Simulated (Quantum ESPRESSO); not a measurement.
# Rb₃Bi seen along its three axes

Rb₃Bi (space group P6₃/mmc, No. 194), a = 6.385 Å and c = 11.339 Å. Cell and atoms were relaxed with PBEsol in Quantum ESPRESSO.

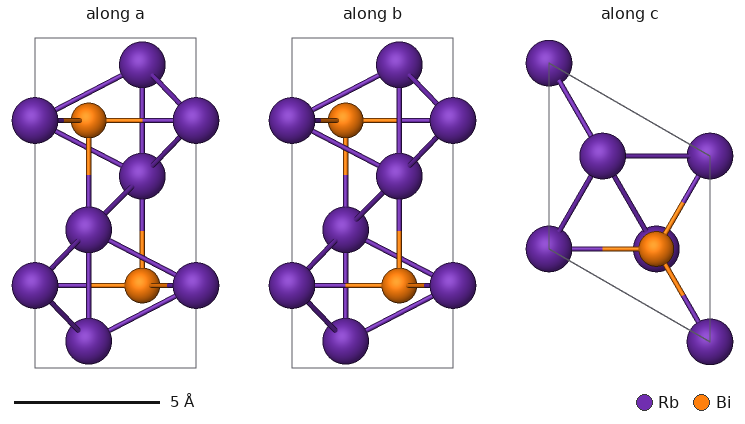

Down c the outline of the cell is a rhombus with angles of 60° and 120°, 6.39 Å on a side. The other two views show the cell's height c = 11.34 Å.

Atoms that lie behind one another merge in such a view: the 14 balls drawn show at 10 places down a, 10 places down b and 6 places down c.

Whether Rb₃Bi takes this structure at room conditions isn't tested here.

The run (Quantum ESPRESSO's pw.x, cell relaxation, PBEsol, Rb3Bi, 8 atoms, k-mesh 6×6×2, cutoff 898 eV) took 29 min on 4 MPI ranks of Arm Neoverse N1, shared host.

[This study's Quantum ESPRESSO runs used version 7.5.]
